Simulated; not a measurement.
**C$_{2}$H$_{7}$AlS: nudged elastic band**

The run: nudged elastic band of C$_{2}$H$_{7}$AlS. Method and program: RKS PBE0-D4/def2-SVP.

Figures and captions count atoms from 1; the log counts them from 0 in places.

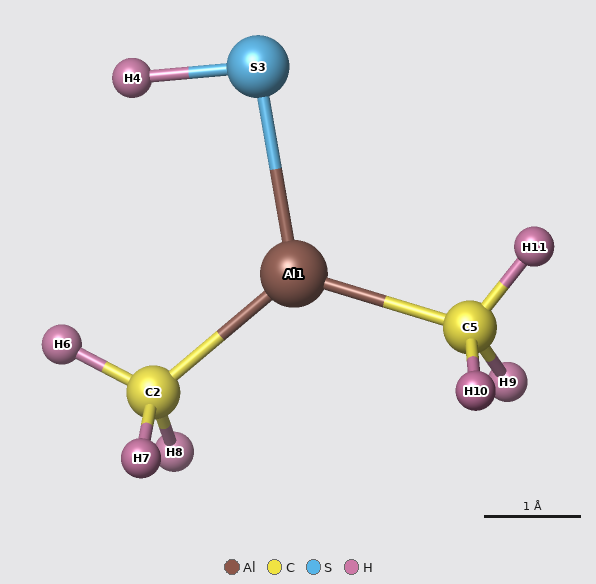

**Figure 1.** The input geometry (ball-and-stick view, seen at a tilt; atoms are numbered from 1 in the order of the input). Sticks mark near contacts. Bond lengths as drawn: Al–C 1.95 Å, Al–S 2.20 Å, C–H 1.09 to 1.10 Å and H–S 1.34 Å.

## Input file
```yaml
crystal:
  periodic: [false, false, false]
  atoms:
    - {symbol: Al, position_ang: [0.062907, -0.143069, -0.347746]}
    - {symbol: C, position_ang: [0.576360, 1.498796, 0.570654]}
    - {symbol: S, position_ang: [0.711060, -0.491695, -2.416303]}
    - {symbol: H, position_ang: [1.376753, 0.671067, -2.514061]}
    - {symbol: C, position_ang: [-1.019009, -1.545726, 0.461869]}
    - {symbol: H, position_ang: [1.173915, 2.171201, -0.048662]}
    - {symbol: H, position_ang: [1.155959, 1.271034, 1.471493]}
    - {symbol: H, position_ang: [-0.310426, 2.049059, 0.902322]}
    - {symbol: H, position_ang: [-1.994982, -1.157509, 0.771300]}
    - {symbol: H, position_ang: [-0.539427, -1.938277, 1.364563]}
    - {symbol: H, position_ang: [-1.193211, -2.384882, -0.215428]}
basis:
  gaussian: {orbitals: def2-SVP}
hamiltonian: {xc: pbe0, dispersion: d4}
neb:
  images: 5
  climbing: true
  max_iterations: 40
  initial_path: idpp
  final_atoms:
    - {symbol: Al, position_ang: [-0.118180, -1.148666, -1.259281]}
    - {symbol: C, position_ang: [0.774758, 1.669743, 0.324280]}
    - {symbol: S, position_ang: [0.751463, -0.861216, -3.043264]}
    - {symbol: H, position_ang: [1.045950, 1.396489, -0.697944]}
    - {symbol: C, position_ang: [-0.998978, -1.535005, 0.418903]}
    - {symbol: H, position_ang: [1.199652, 2.648426, 0.545444]}
    - {symbol: H, position_ang: [1.177054, 0.942282, 1.030159]}
    - {symbol: H, position_ang: [-0.309647, 1.724985, 0.426831]}
    - {symbol: H, position_ang: [-1.755660, -0.779072, 0.640246]}
    - {symbol: H, position_ang: [-0.277753, -1.547301, 1.239039]}
    - {symbol: H, position_ang: [-1.488761, -2.510665, 0.375586]}
```

Launched with:
```bash
dft run in.yaml --threads 4 --pin off --events-out ev --progress --plain --max-ram 9574MiB
```

## What the program printed
```
Functional definition: PBE0
  name "PBE0"
  cite "Adamo & Barone, J. Chem. Phys. 110, 6158 (1999) doi:10.1063/1.478522"
  cite "Perdew, Burke & Ernzerhof, Phys. Rev. Lett. 77, 3865 (1996) doi:10.1103/PhysRevLett.77.3865"
  parent pbe
  parameter a = 0.25
  parameter kappa = 0.804
  parameter beta = 0.06672455060314922
  exchange = (1 - a)*pbe_x(kappa = kappa, mu = beta*pi^2/3) + a*exact_x
  correlation = pbe_c(beta = beta)
1050 factors; integrals over basis functions are off by at most 2.9e-4 eV
mean field evaluation 1: about -19596.6319 eV, gradient 6.0e1 eV
mean field evaluation 2: about -19594.2727 eV, gradient 6.4e1 eV
mean field evaluation 4: about -19605.5769 eV, gradient 2.0e0 eV
mean field evaluation 8: about -19605.6018 eV, gradient 5.3e-2 eV
mean field -19605.60179074 eV, -720.4925766553 hartree, gradient 4.0e-5 eV, S^2 0.000000; 0 other end points of the search recorded, 0 dependent functions left out
the calculation of the forces begins
reference -19605.60181960 eV, -720.4925777159 hartree; 24, 24 occupied and 75, 75 virtual orbitals, 1050 factors
1050 factors; integrals over basis functions are off by at most 1.0e-3 eV
mean field evaluation 16: about -19595.9462 eV, gradient 5.9e1 eV
mean field -19604.78185684 eV, -720.4624446404 hartree, gradient 3.5e-5 eV, S^2 0.000000; 0 other end points of the search recorded, 0 dependent functions left out
[... from here on the field's lines of each further geometry are left out, up to the last ...]
WARN: NEB end point (image 0): max|allowed force component| = 2.560e-1 eV/Å (the criterion of neb.relax_end_points is 1.000e-2). That is over neb.f_tol: it is no minimum, so the barrier can be far off. Relax it first
WARN: NEB end point (image 6): max|allowed force component| = 2.834e-1 eV/Å (the criterion of neb.relax_end_points is 1.000e-2). That is over neb.f_tol: it is no minimum, so the barrier can be far off. Relax it first
NEB iter   1: max|band force component| = 3.333e0 eV/Å  barrier→ = 4.6112 eV  barrier← = 3.7918 eV  Δτ_max = 0.2000 Å  (187 SCF iters)
NEB iter   2: max|band force component| = 3.249e0 eV/Å  barrier→ = 3.5397 eV  barrier← = 2.7204 eV  Δτ_max = 0.2000 Å  (149 SCF iters)
NEB iter   3: max|band force component| = 6.342e0 eV/Å  barrier→ = 2.4049 eV  barrier← = 1.5856 eV  Δτ_max = 0.1003 Å  (145 SCF iters)
NEB iter   4: max|band force component| = 1.793e0 eV/Å  barrier→ = 1.9364 eV  barrier← = 1.1170 eV  Δτ_max = 0.2000 Å  (141 SCF iters)
NEB iter   5: max|band force component| = 2.575e0 eV/Å  barrier→ = 1.5133 eV  barrier← = 0.6940 eV  Δτ_max = 0.1036 Å  (138 SCF iters)
NEB iter   6: max|band force component| = 5.345e-1 eV/Å  barrier→ = 1.6158 eV  barrier← = 0.7965 eV  Δτ_max = 0.0630 Å  (137 SCF iters)
NEB iter   7: max|band force component| = 1.175e0 eV/Å  barrier→ = 1.6570 eV  barrier← = 0.8377 eV  CI = image 3  Δτ_max = 0.2000 Å  (126 SCF iters)
NEB iter   8: max|band force component| = 2.215e-1 eV/Å  barrier→ = 1.8076 eV  barrier← = 0.9882 eV  CI = image 3  Δτ_max = 0.0578 Å  (131 SCF iters)
NEB iter   9: max|band force component| = 1.044e-1 eV/Å  barrier→ = 1.7894 eV  barrier← = 0.9701 eV  CI = image 3  Δτ_max = 0.0506 Å  (131 SCF iters)
NEB iter  10: max|band force component| = 6.002e-2 eV/Å  barrier→ = 1.7833 eV  barrier← = 0.9639 eV  CI = image 3  Δτ_max = 0.0316 Å  (130 SCF iters)
the calculation of the forces begins
reference -19604.57412551 eV, -720.4548106548 hartree; 24, 24 occupied and 75, 75 virtual orbitals, 1050 factors
these checks for a lower state are left out or cut short: stability, starts, cluster_reference, orbital_swaps, neighbouring_geometries, increment
1050 factors; integrals over basis functions are off by at most 1.1e-3 eV
mean field -19604.70104185 eV, -720.4594747442 hartree, gradient 2.5e-6 eV, S^2 0.000000; 0 other end points of the search recorded, 0 dependent functions left out
the calculation of the forces begins
reference -19604.70107136 eV, -720.4594758290 hartree; 24, 24 occupied and 75, 75 virtual orbitals, 1050 factors
NEB iter  11: max|band force component| = 3.574e-2 eV/Å  barrier→ = 1.7827 eV  barrier← = 0.9633 eV  CI = image 3  CI's point: of a kind that is not told: the force calls were inconclusive, a negative curvature could not be distinguished from the path's own, the only one lies far off the path, or fixed occupations may fill a level only in part  Δτ_max = 0.0000 Å  (907 SCF iters)
```

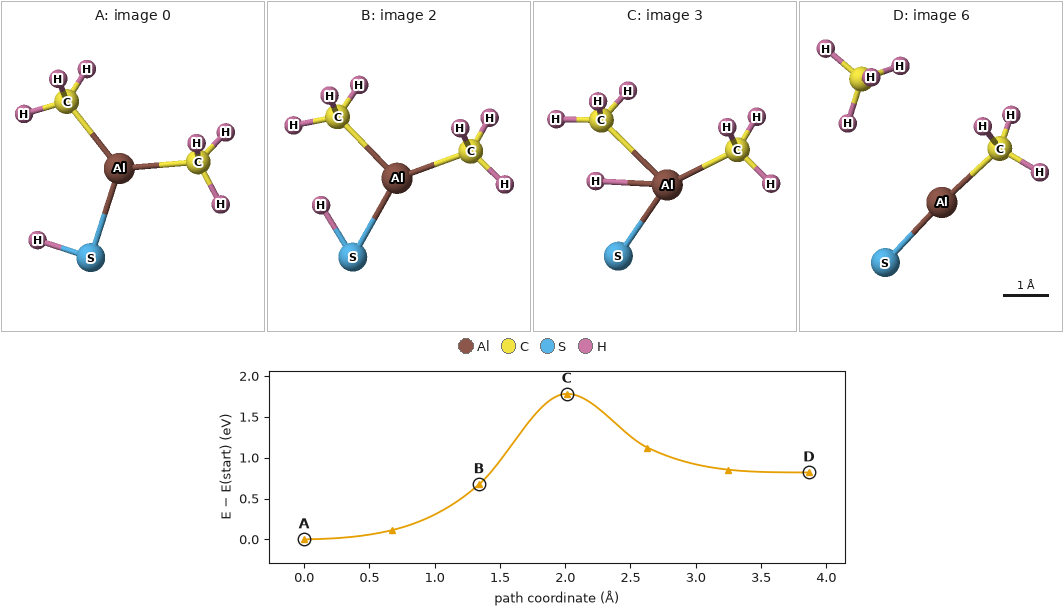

**Figure 2.** Images of the last band (counted from 0; ball-and-stick, seen at a tilt) above the energy along the path; the line is a cubic interpolation that uses the forces. The highest image is number 3, 1.783 eV above the start and 0.963 eV above the end (the climbing image); the end lies 0.819 eV above the start. The path is 3.87 Å long. The band converged in 11 iterations. The end points carry forces over 0.1 eV/Å, so they aren't fully relaxed minima and the barriers are approximate.

```
Total energy: -19603.99295852 eV, -720.4334531619 hartree
Atom 0 at    -0.049635    -0.562550    -0.633077 Å, force     0.005677     0.008261    -0.002045 eV/Å
Atom 1 at     0.755784     1.334736    -0.095977 Å, force    -0.011473     0.010389     0.039713 eV/Å
Atom 2 at     0.718057    -0.573173    -2.565039 Å, force    -0.003507    -0.008570    -0.002191 eV/Å
Atom 3 at     0.921045     0.708523    -1.348043 Å, force     0.006827    -0.005293    -0.026884 eV/Å
Atom 4 at    -1.055929    -1.348568     0.827714 Å, force    -0.002170     0.006559     0.014920 eV/Å
Atom 5 at     1.366433     2.118446    -0.573752 Å, force     0.001548     0.002532     0.001572 eV/Å
Atom 6 at     1.313826     1.020199     0.803119 Å, force     0.003501    -0.003423    -0.005666 eV/Å
Atom 7 at    -0.187093     1.824884     0.203346 Å, force    -0.000286    -0.001641    -0.007382 eV/Å
Atom 8 at    -1.896079    -0.700507     1.126318 Å, force    -0.000048    -0.001528    -0.005966 eV/Å
Atom 9 at    -0.419444    -1.493673     1.715887 Å, force     0.001837    -0.002884    -0.004666 eV/Å
Atom 10 at    -1.467066    -2.328318     0.539506 Å, force    -0.001905    -0.004402    -0.001405 eV/Å
Dipole moment:    -0.201383     0.267700     0.862236 e Å
```

## The last band as extended XYZ (Å, eV, eV/Å)
```
11
Properties=species:S:1:pos:R:3:forces:R:3 image=0 energy=-19605.77561
Al    0.0629   -0.1431   -0.3477   -0.0176  -0.0369  -0.0056
C     0.5764    1.4988    0.5707   -0.0579  -0.2092  -0.1358
S     0.7111   -0.4917   -2.4163   -0.0881  -0.1648  -0.0006
H     1.3768    0.6711   -2.5141    0.1143   0.1785  -0.0458
C    -1.0190   -1.5457    0.4619    0.1419   0.1787  -0.1133
H     1.1739    2.1712   -0.0487    0.1683   0.2009  -0.1589
H     1.1560    1.2710    1.4715    0.1520  -0.0618   0.2350
H    -0.3104    2.0491    0.9023   -0.2336   0.1427   0.0853
H    -1.9950   -1.1575    0.7713   -0.2560   0.1038   0.0825
H    -0.5394   -1.9383    1.3646    0.1266  -0.1013   0.2383
H    -1.1932   -2.3849   -0.2154   -0.0498  -0.2306  -0.1811
11
Properties=species:S:1:pos:R:3:forces:R:3 image=1 energy=-19605.66318
Al    0.0382   -0.2657   -0.4519   -0.0010   0.0442   0.0618
C     0.6028    1.4042    0.3788   -0.0127   0.0437   0.0895
S     0.7767   -0.4263   -2.5046   -0.0613  -0.0910   0.0311
H     1.3089    0.7817   -2.2103    0.1137  -0.0256  -0.3176
C    -1.0454   -1.5147    0.5742   -0.0094  -0.0210  -0.0025
H     1.2124    2.0605   -0.2625   -0.0186  -0.0198   0.0199
H     1.1898    1.1869    1.2863   -0.0018   0.0721   0.0885
H    -0.2832    1.9784    0.6961    0.0051   0.0687   0.0916
H    -1.9542   -0.9830    0.9072   -0.0199  -0.0374  -0.0043
H    -0.4903   -1.7695    1.4943   -0.0185  -0.0389  -0.0036
H    -1.3559   -2.4524    0.0923    0.0246   0.0050  -0.0545
11
Properties=species:S:1:pos:R:3:forces:R:3 image=2 energy=-19605.10071
Al    0.0062   -0.3878   -0.5367    0.0453   0.2907   0.2775
C     0.6615    1.3420    0.1488   -0.1295   0.0058   0.3269
S     0.7991   -0.4110   -2.5450   -0.0194   0.0136   0.0680
H     1.1021    0.7112   -1.7934    0.3407  -0.2195  -1.1448
C    -1.0559   -1.4440    0.6977   -0.0247  -0.0597  -0.0161
H     1.2768    2.0511   -0.4384   -0.1241  -0.2823  -0.0676
H     1.2480    1.0982    1.0473   -0.0339   0.2020   0.3100
H    -0.2392    1.8963    0.4522   -0.0084   0.1895   0.3209
H    -1.9152   -0.8278    1.0170   -0.0046  -0.0476  -0.0173
H    -0.4480   -1.6159    1.6038   -0.0247  -0.0374  -0.0249
H    -1.4355   -2.4122    0.3468   -0.0166  -0.0550  -0.0325
11
Properties=species:S:1:pos:R:3:forces:R:3 image=3 energy=-19603.99293
Al   -0.0496   -0.5625   -0.6331    0.0057   0.0083  -0.0020
C     0.7558    1.3347   -0.0960   -0.0115   0.0104   0.0397
S     0.7181   -0.5732   -2.5650   -0.0035  -0.0086  -0.0022
H     0.9210    0.7085   -1.3480    0.0068  -0.0053  -0.0269
C    -1.0559   -1.3486    0.8277   -0.0022   0.0066   0.0149
H     1.3664    2.1184   -0.5738    0.0015   0.0025   0.0016
H     1.3138    1.0202    0.8031    0.0035  -0.0034  -0.0057
H    -0.1871    1.8249    0.2033   -0.0003  -0.0016  -0.0074
H    -1.8961   -0.7005    1.1263    0.0000  -0.0015  -0.0060
H    -0.4194   -1.4937    1.7159    0.0018  -0.0029  -0.0047
H    -1.4671   -2.3283    0.5395   -0.0019  -0.0044  -0.0014
11
Properties=species:S:1:pos:R:3:forces:R:3 image=4 energy=-19604.65135
Al   -0.1464   -0.8350   -0.7602   -0.0922  -0.3252  -0.2074
C     0.8499    1.4320   -0.1987    0.1026   0.1871  -0.0050
S     0.5399   -0.9719   -2.6620   -0.1307  -0.3536  -0.1503
H     0.8794    0.7950   -1.1272   -0.0271   0.2276   0.3746
C    -1.0474   -1.2753    0.9045    0.0202   0.0236  -0.0182
H     1.4487    2.2687   -0.5762    0.0714   0.2689   0.1833
H     1.3571    0.9960    0.6738    0.0086  -0.0536  -0.0670
H    -0.1487    1.8031    0.0728   -0.0061  -0.0472  -0.0735
H    -1.8537   -0.5764    1.1768    0.0309   0.0364  -0.0433
H    -0.3709   -1.3738    1.7679    0.0389   0.0320  -0.0399
H    -1.5080   -2.2623    0.7285   -0.0165   0.0041   0.0467
11
Properties=species:S:1:pos:R:3:forces:R:3 image=5 energy=-19604.92213
Al   -0.2680   -1.1353   -0.8652   -0.0291  -0.0818  -0.0377
C     0.9036    1.5262   -0.2008    0.0148   0.0307   0.0034
S     0.3894   -1.3183   -2.7581   -0.0290  -0.0769  -0.0321
H     0.9170    0.8825   -1.0993    0.0106   0.0377   0.0241
C    -1.0460   -1.2678    0.9068    0.0020  -0.0083  -0.0127
H     1.4866    2.4184   -0.4639    0.0071   0.0548   0.0576
H     1.3778    1.0230    0.6530    0.0008   0.0077   0.0083
H    -0.1217    1.8271    0.0549    0.0006   0.0068   0.0081
H    -1.7691   -0.4636    1.1129    0.0206   0.0161  -0.0301
H    -0.2858   -1.2638    1.7033    0.0197   0.0162  -0.0300
H    -1.5839   -2.2285    0.9564   -0.0182  -0.0030   0.0411
11
Properties=species:S:1:pos:R:3:forces:R:3 image=6 energy=-19604.95627
Al   -0.4015   -1.3944   -0.9020   -0.0079  -0.0098   0.0054
C     0.9515    1.5951   -0.2088   -0.0085  -0.0126   0.0019
S     0.2115   -1.6472   -2.7946    0.0251  -0.0073  -0.0723
H     1.0424    1.0550   -1.1539    0.0219  -0.1455  -0.2494
C    -1.0496   -1.2609    0.9155    0.0905  -0.0084  -0.2391
H     1.4851    2.5410   -0.2978    0.1494   0.2637  -0.0249
H     1.3930    1.0154    0.6026    0.1194  -0.1583   0.2185
H    -0.0967    1.8012    0.0107   -0.2834   0.0541   0.0585
H    -1.6986   -0.3899    1.0305   -0.1821   0.2416   0.0335
H    -0.2171   -1.1617    1.6155    0.2305   0.0263   0.1970
H    -1.6202   -2.1536    1.1824   -0.1549  -0.2437   0.0710
```

## Results in brief

| quantity | value |
| --- | --- |
| outcome | converged |
| barrier, forward | 1.783 eV |
| barrier, backward | 0.963 eV |
| dipole moment (one image of the band) | 4.44 D |
| hardware | 4 threads of Intel Xeon @ 2.50GHz, 180 GiB of memory available, shared host |
| wall time | 7.7 min (CPU time 15 min) |
| peak memory | 0.47 GiB |
